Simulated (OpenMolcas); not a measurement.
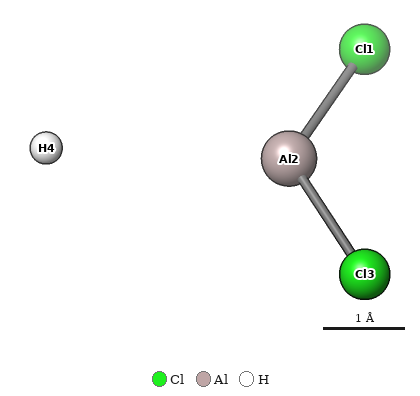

Figure 1. The input geometry (ball-and-stick view, seen at an oblique angle; atoms are numbered from 1 in the order of the input). Sticks mark near contacts. Bond lengths as drawn: Al–Cl 2.02 Å.

# AlHCl$_{2}$: single-point calculation

System: AlHCl$_{2}$.
Method: PBE/STO-3G, UKS (OpenMolcas 26.06).

A bond length was changed on purpose from its optimised value.

**Input**
```
&GATEWAY
  BasLib
  $CurrDir
  Coord
  4
  angstrom
  Cl      -2.443554      -0.175880       1.683844
  Al      -1.133734      -0.820680       0.283484
  Cl      -1.329084      -2.554650      -0.740196
  H        1.282300       0.928070      -0.320760
  Basis
  STO-3G
  Group
  NoSym

&SEWARD
  GridInput
  Grid=UltraFine
  End of Grid

&SCF
  UHF
  KSDFT
  PBE
  Thresholds
  1e-10 1e-07 1e-07 1e-05
  Scramble
  0.25
  PrOrbitals
  1 1
```

Run on 1 thread of Arm Neoverse V1, 24 GiB of memory available, shared host.

Run as:
```bash
export MOLCAS_MEM=1860
pymolcas run.input > run.log
```

**Output**
```
--- Start Module: gateway ---

                                              &GATEWAY

                       available to each process: 1.9 GB of memory, 1 thread

 Basis Set     1 Label: CL.STO-3G
 Basis set is read from library:.
 basistype.tbl is not found

 Basis Set     2 Label: AL.STO-3G
 Basis set is read from library:.
 basistype.tbl is not found

 Basis Set     3 Label: CL.STO-3G
 Basis set is read from library:.
 basistype.tbl is not found

 Basis Set     4 Label: H.STO-3G
 Basis set is read from library:.
 basistype.tbl is not found

++    Symmetry information:
      ---------------------

                    Character Table for C1

                             E
                    a        1  x, y, xy, Rz, z, xz, Ry, yz, Rx, I
--

++    Basis set information:
      ----------------------

      Basis set label: CL.STO-3G.........

      Electronic valence basis set:
      ------------------
      Associated Effective Charge  17.000000 au
      Associated Actual Charge     17.000000 au
      Nuclear Model: Point charge

      Shell  nPrim  nBasis  Cartesian Spherical Contaminant
         s       9       3        X
         p       6       2        X

      Basis set label: AL.STO-3G.........

      Electronic valence basis set:
      ------------------
      Associated Effective Charge  13.000000 au
      Associated Actual Charge     13.000000 au
      Nuclear Model: Point charge

      Shell  nPrim  nBasis  Cartesian Spherical Contaminant
         s       9       3        X
         p       6       2        X

      Basis set label: CL.STO-3G.........

      Electronic valence basis set:
      ------------------
      Associated Effective Charge  17.000000 au
      Associated Actual Charge     17.000000 au
      Nuclear Model: Point charge

      Shell  nPrim  nBasis  Cartesian Spherical Contaminant
         s       9       3        X
         p       6       2        X

      Basis set label: H.STO-3G.........

      Electronic valence basis set:
      ------------------
      Associated Effective Charge   1.000000 au
      Associated Actual Charge      1.000000 au
      Nuclear Model: Point charge

      Shell  nPrim  nBasis  Cartesian Spherical Contaminant
         s       3       1        X
--

++    Molecular structure info:
      -------------------------

                    ************************************************
                    **** Cartesian Coordinates / bohr, angstrom ****
                    ************************************************

     Center  Label                x              y              z                     x              y              z
        1      CL1             -4.617648      -0.332365       3.182004             -2.443554      -0.175880       1.683844
        2      AL2             -2.142447      -1.550860       0.535707             -1.133734      -0.820680       0.283484
        3      CL3             -2.511605      -4.827589      -1.398768             -1.329084      -2.554650      -0.740196
        4      H4               2.423196       1.753798      -0.606149              1.282300       0.928070      -0.320760

                    ***************************************
                    *    InterNuclear Distances / bohr    *
                    ***************************************

               1 CL1           2 AL2           3 CL3           4 H4
    1 CL1      0.000000
    2 AL2      3.822857        0.000000
    3 CL3      6.754696        3.823012        0.000000
    4 H4       8.262908        5.750626        8.264088        0.000000

                    *******************************************
                    *    InterNuclear Distances / angstrom    *
                    *******************************************

               1 CL1           2 AL2           3 CL3           4 H4
    1 CL1      0.000000
    2 AL2      2.022969        0.000000
    3 CL3      3.574431        2.023051        0.000000
    4 H4       4.372543        3.043100        4.373167        0.000000
--

            Nuclear Potential Energy            164.77813579 au

--- Stop Module: gateway /rc=_RC_ALL_IS_WELL_ ---

--- Start Module: seward ---

                                              &SEWARD

                       available to each process: 1.9 GB of memory, 1 thread

               SEWARD will generate:
                  Multipole Moment integrals up to order  2
                  Kinetic Energy integrals
                  Nuclear Attraction integrals (point charge)
                  One-Electron Hamiltonian integrals
                  Velocity integrals
                  Orbital angular momentum around ( -3.1112  -2.2518   0.7781 )
                  Velocity quadrupole around ( -3.1112  -2.2518   0.7781 )
                  Two-Electron Repulsion integrals

                   Integrals are discarded if absolute value <: 1.00E-14
                   Integral cutoff threshold is set to       <: 1.00E-16

            Nuclear Potential Energy            164.77813579 au

      Basis set specifications :
      Symmetry species         a
      Basis functions           28

--- Stop Module: seward /rc=_RC_ALL_IS_WELL_ ---

--- Start Module: scf ---

                                                &SCF

                       available to each process: 1.9 GB of memory, 1 thread

++    Input section:
      --------------

      Header of the integral files:

      Cartesian coordinates in angstrom:
      -----------------------------------------------------
      No.  Label        X            Y            Z
      -----------------------------------------------------
       1   CL1       -2.44355400  -0.17588000   1.68384400
       2   AL2       -1.13373400  -0.82068000   0.28348400
       3   CL3       -1.32908400  -2.55465000  -0.74019600
       4   H4         1.28230000   0.92807000  -0.32076000
      -----------------------------------------------------
      Nuclear repulsion energy =  164.77813579
--

++    Orbital specifications:
      -----------------------

      Symmetry species               1
                                     a
      Frozen orbitals                0
      Occupied orbitals alpha       24
      Occupied orbitals beta        24
      Secondary orbitals alpha       4
      Secondary orbitals beta        4
      Deleted orbitals               0
      Total number of orbitals      28
      Number of basis functions     28
--

      Molecular charge                           0.000

      Numerical integration parameters
      --------------------------------
      Radial quadrature type:                         MHL
      Size of radial grid:                            99
      Lebedev angular grid:                           41
      Angular grid pruned with the crowding factor:  1.00E+10
                                 and fading factor:  1.00E+01
      Screening threshold for integral computation:   1.00E-11
      Radial quadrature accuracy:                     1.00E-25
      Maximum batch size:                             128
      AO values are stored on disk
      The same grid will be used for all iterations.

      DFT functional specifications
      -----------------------------
      Using Libxc version: 6.2.2
      Please cite the following reference:
      S. Lehtola, C. Steigemann, M. J.T. Oliveira, and M. A.L. Marques.,  SoftwareX 7, 1–5 (2018) doi:10.1016/j.softx.2017.11.002

      * Perdew, Burke & Ernzerhof
        - J. P. Perdew, K. Burke, and M. Ernzerhof.,  Phys. Rev. Lett. 77, 3865 (1996) doi:10.1103/PhysRevLett.77.3865
        - J. P. Perdew, K. Burke, and M. Ernzerhof.,  Phys. Rev. Lett. 78, 1396 (1997) doi:10.1103/PhysRevLett.78.1396
      * Perdew, Burke & Ernzerhof
        - J. P. Perdew, K. Burke, and M. Ernzerhof.,  Phys. Rev. Lett. 77, 3865 (1996) doi:10.1103/PhysRevLett.77.3865
        - J. P. Perdew, K. Burke, and M. Ernzerhof.,  Phys. Rev. Lett. 78, 1396 (1997) doi:10.1103/PhysRevLett.78.1396

++    Optimization specifications:
      ----------------------------

      SCF Algorithm: Conventional USCF
      D(i)-D(i-1) density differences are used
      Number of density matrices in core                 5
      Maximum number of NDDO SCF iterations            400
      Maximum number of HF SCF iterations              400
      Threshold for SCF energy change             1.00E-10
      Threshold for density matrix                1.00E-07
      Threshold for Fock matrix                   1.00E-07
      Threshold for linear dependence             1.00E-09
      Threshold at which DIIS is turned on        1.50E-01
      Maximum depth in the DIIS procedure                5
      Maximum depth in the BFGS Hessian update          30
      Threshold at which QNR/C2DIIS is turned on  7.50E-02
      Threshold for Norm(delta) (QNR/C2DIIS)      1.00E-05
      All orbitals punched on: UHFORB
--

      Input vectors read from INPORB
      Orbital file label: *Guess orbitals
      Start orbitals are scrambled in order to introduce symmetry breaking

++ Convergence information
                               UHF PBE        iterations: Energy and convergence statistics

Iter     Tot. PBE        One-elec.       Two-elec.     Energy      Max Dij or  Max Fij      DNorm      TNorm      AccCon     Time
         Energy          Energy          Energy        Change      Delta Norm                                                in Sec.

 The total and one-electron energies are shifted by a value of      1000. a.u.

   1  -149.432065622  -993.723982913   679.513781506   0.00E+00    6.19E-01*   1.21E-01*    1.11E+01   1.59E+02   None         0.
   2  -146.832173215  -999.280583413   687.670274413   2.60E+00*   8.04E-01*   3.72E-01*    8.68E+00   1.60E+02   EDIIS        0.
   3  -149.123426413 -1006.921926960   693.020364762  -2.29E+00*   3.30E-01*   9.99E-02*    5.47E+00   1.61E+02   EDIIS        0.
   4  -149.554446002 -1006.626382567   692.293800781  -4.31E-01*   4.92E-01*   4.42E-02*    2.90E+00   1.61E+02   EDIIS        0.
   5  -149.680915247  -991.956379759   677.497328728  -1.26E-01*   1.76E-01*   4.79E-02*    2.74E+00   1.59E+02   EDIIS        0.
   6  -149.854321632  -999.830873493   685.198416076  -1.73E-01*   1.33E-01*   3.07E-02*    1.55E+00   1.60E+02   EDIIS        0.
   7  -149.869482606  -997.870631116   683.223012725  -1.52E-02*   4.97E-01*   1.41E-02*    6.78E-01   1.60E+02   c2DIIS       0.
   8  -149.810393497  -994.689738041   680.101208759   5.91E-02*   1.02E-01*   1.44E-02*    1.22E+00   1.60E+02   c2DIIS       0.
   9  -149.874712895  -998.758600812   684.105752132  -6.43E-02*   2.11E-01*   4.21E-03*    1.86E-01   1.60E+02   c2DIIS       0.
  10  -149.872290223  -999.206192997   684.555766989   2.42E-03*   6.87E-02*   6.63E-03*    3.78E-01   1.60E+02   c2DIIS       0.
  11  -149.874950412  -998.680107451   684.027021254  -2.66E-03*   9.03E-01*   1.89E-02*    1.47E-01   1.60E+02   QNRc2DIIS    0.
  12  -149.777444466  -993.882525942   679.326945690   9.75E-02*   7.89E-01*   1.45E-01*    1.51E+00   1.59E+02   QNRc2DIIS    0.
  13  -149.874880754  -997.969795628   683.316779090  -9.74E-02*   1.03E-01*   1.20E-02*    1.26E+00   1.60E+02   QNRc2DIIS    0.
  14  -149.875871922  -998.069154947   683.415147240  -9.91E-04*   7.25E-02*   6.89E-03*    2.44E-01   1.60E+02   QNRc2DIIS    0.
  15  -149.875084247  -997.799936779   683.146716747   7.88E-04*   4.91E-02*   1.72E-02*    1.26E-01   1.60E+02   QNRc2DIIS    0.
  16  -149.875847069  -998.067073671   683.413090817  -7.63E-04*   3.82E-02*   6.46E-03*    8.86E-02   1.60E+02   QNRc2DIIS    0.
  17  -149.875956752  -998.272253591   683.618161054  -1.10E-04*   9.36E-03*   2.08E-03*    7.14E-02   1.60E+02   QNRc2DIIS    0.
  18  -149.875969217  -998.223052774   683.568947772  -1.25E-05*   9.14E-05*   1.18E-05*    1.75E-02   1.60E+02   QNRc2DIIS    0.
  19  -149.875969218  -998.223129809   683.569024806  -7.01E-10*   2.84E-05*   1.46E-06*    1.84E-04   1.60E+02   QNRc2DIIS    0.
  20  -149.875969218  -998.223159232   683.569054229  -2.84E-11    1.44E-05*   1.05E-06*    5.73E-05   1.60E+02   QNRc2DIIS    0.
  21  -149.875969218  -998.223150682   683.569045679  -1.39E-11    4.15E-06    3.60E-07*    2.73E-05   1.60E+02   QNRc2DIIS    0.
  22  -149.875969218  -998.223153092   683.569048089  -2.27E-12    6.72E-06    1.75E-07*    7.77E-06   1.60E+02   QNRc2DIIS    0.
  23  -149.875969218  -998.223152500   683.569047497  -1.82E-12    1.38E-05*   3.77E-07*    1.16E-05   1.60E+02   QNRc2DIIS    0.
  24  -149.875969218  -998.223153332   683.569048329   1.36E-12*   7.88E-07    1.86E-08     2.33E-05   1.60E+02   QNRc2DIIS    0.
  25  -149.875969218  -998.223153403   683.569048400   9.09E-13*   3.32E-08    9.26E-10     1.34E-06   1.60E+02   QNRc2DIIS    0.
  26  -149.875969218  -998.223153390   683.569048387  -6.82E-13    9.30E-10    8.70E-11     5.64E-08   1.60E+02   QNRc2DIIS    0.

       Convergence after  26 Iterations
--

 *****************************************************************************************************************************
 *                                             SCF/KS-DFT Program, Final results                                             *
 *                                                       Final Results                                                       *
 *****************************************************************************************************************************

::    Total KS-DFT energy                           -1149.8759692180
      One-electron energy                           -1998.2231533904
      Two-electron energy                             683.5690483873
      Nuclear repulsion energy                        164.7781357851
      Kinetic energy (interpolated)                  1129.0880014779
      Virial theorem                                    1.0184112910
      Total spin, S(S+1)                               -0.0000000000
      Total spin, S                                    -0.0000000000
      Max non-diagonal density matrix element           0.0000000004
      Max non-diagonal Fock matrix element              0.0000000000

      All orbitals with orbital energies smaller than  E(LUMO)+0.5 are printed

++    Molecular orbitals:
      -------------------

      Title: UKS-DFT orbitals (alpha)

      Molecular orbitals for symmetry species 1: a

          Orbital            1         2         3         4         5         6         7         8         9        10
          Energy          -99.5523  -99.5523  -54.8733   -8.9257   -8.9257   -6.7750   -6.7750   -6.7634   -6.7633   -6.7624
          Occ. No.          1.0000    1.0000    1.0000    1.0000    1.0000    1.0000    1.0000    1.0000    1.0000    1.0000

          Orbital           11        12        13        14        15        16        17        18        19        20
          Energy           -6.7624   -3.8548   -2.4011   -2.4006   -2.3962   -0.6956   -0.6786   -0.3405   -0.2832   -0.2399
          Occ. No.          1.0000    1.0000    1.0000    1.0000    1.0000    1.0000    1.0000    1.0000    1.0000    1.0000

          Orbital           21        22        23        24        25        26        27        28
          Energy           -0.2353   -0.2189   -0.2140   -0.1054   -0.0495    0.0636    0.1894    0.3089
          Occ. No.          1.0000    1.0000    1.0000    1.0000    0.0000    0.0000    0.0000    0.0000

--

      All orbitals with orbital energies smaller than  E(LUMO)+0.5 are printed

++    Molecular orbitals:
      -------------------

      Title: UKS-DFT orbitals (beta)

      Molecular orbitals for symmetry species 1: a

          Orbital            1         2         3         4         5         6         7         8         9        10
          Energy          -99.5523  -99.5523  -54.8733   -8.9257   -8.9257   -6.7750   -6.7750   -6.7634   -6.7633   -6.7624
          Occ. No.          1.0000    1.0000    1.0000    1.0000    1.0000    1.0000    1.0000    1.0000    1.0000    1.0000

          Orbital           11        12        13        14        15        16        17        18        19        20
          Energy           -6.7624   -3.8548   -2.4011   -2.4006   -2.3962   -0.6956   -0.6786   -0.3405   -0.2832   -0.2399
          Occ. No.          1.0000    1.0000    1.0000    1.0000    1.0000    1.0000    1.0000    1.0000    1.0000    1.0000

          Orbital           21        22        23        24        25        26        27        28
          Energy           -0.2353   -0.2189   -0.2140   -0.1054   -0.0495    0.0636    0.1894    0.3089
          Occ. No.          1.0000    1.0000    1.0000    1.0000    0.0000    0.0000    0.0000    0.0000

--

++    Molecular charges:
      ------------------

      Mulliken charges per centre and basis function type
      ---------------------------------------------------

                            CL1                     AL2                     CL3                     H4
                     alpha        beta       alpha        beta       alpha        beta       alpha        beta
      1s           2.9982      2.9982      2.5829      2.5829      2.9982      2.9982      0.5681      0.5681
      2px          1.8739      1.8739      1.1806      1.1806      1.9576      1.9576      0.0000      0.0000
      2pz          1.8643      1.8643      1.1372      1.1372      1.9099      1.9099      0.0000      0.0000
      2py          1.9449      1.9449      1.1687      1.1687      1.8156      1.8156      0.0000      0.0000
      Total        8.6812      8.6812      6.0694      6.0694      8.6812      8.6812      0.5681      0.5681
      Total             17.3625                 12.1388                 17.3625                  1.1363

      Charge           -0.3625                  0.8612                 -0.3625                 -0.1363

      Total electronic charge=   48.000000

      Total            charge=   -0.000000
--

++    Molecular orbitals:
      -------------------

      Title: Natural orbitals

      Molecular orbitals for symmetry species 1: a

          Orbital            1         2         3         4         5         6         7         8         9        10
          Energy          -99.5523  -99.5523  -54.8733   -8.9257   -8.9257   -6.7750   -6.7750   -6.7634   -6.7633   -6.7624
          Occ. No.          2.0000    2.0000    2.0000    2.0000    2.0000    2.0000    2.0000    2.0000    2.0000    2.0000

          Orbital           11        12        13        14        15        16        17        18        19        20
          Energy           -6.7624   -3.8548   -2.4011   -2.4006   -2.3962   -0.6955   -0.6785   -0.3405   -0.2832   -0.2399
          Occ. No.          2.0000    2.0000    2.0000    2.0000    2.0000    2.0000    2.0000    2.0000    2.0000    2.0000

          Orbital           21        22        23        24        25        26        27        28
          Energy           -0.2353   -0.2173   -0.2141   -0.1070   -0.0494    0.0638    0.1900    0.3081
          Occ. No.          2.0000    2.0000    2.0000    2.0000    0.0000    0.0000    0.0000    0.0000

--

++    Molecular properties:
      ---------------------

      Charge (e):
                      =   -0.0000
      Dipole Moment (debye):
      Origin of the operator (angstrom)=   -1.6464   -1.1916    0.4118
                   X=  5.1383E-01               Y=  3.7161E-01               Z= -1.2879E-01           Total=  6.4707E-01
      Quadrupole Moment (debye*angstrom):
      Origin of the operator (angstrom)=   -1.6464   -1.1916    0.4118
                  XX= -3.7609E+01              XY= -1.3803E+00              XZ=  3.8570E+00              YY= -3.9197E+01
                  YZ= -4.4224E+00              ZZ= -3.6942E+01
      In traceless form (debye*angstrom)
                  XX=  4.6101E-01              XY= -2.0704E+00              XZ=  5.7855E+00              YY= -1.9218E+00
                  YZ= -6.6336E+00              ZZ=  1.4608E+00
--

--- Stop Module: scf /rc=_RC_ALL_IS_WELL_ ---
--- Module scf spent 8 seconds ---

.##################.
.# Happy landing! #.
.##################.

    Timing: Wall=8.96 User=7.08 System=1.88
```

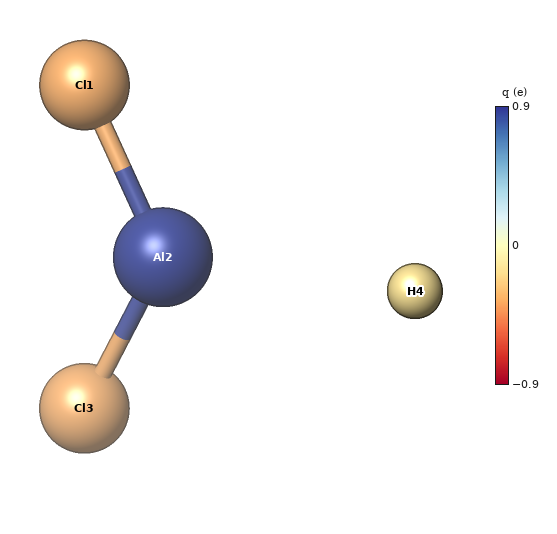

Figure 2. Mulliken charges, as the colour of each atom (ball-and-stick view, seen at a tilt; atoms are numbered from 1 in the order of the input). By element: Cl −0.36, Al +0.86 and H −0.14 e.

**Results in brief**

```tsv
quantity	value
outcome	converged
total energy	−1149.875969 hartree
basis functions	28
HOMO	−2.87 eV
LUMO	−1.35 eV
dipole moment	0.65 debye
wall time	9.3 s
peak memory	0.37 GiB
```
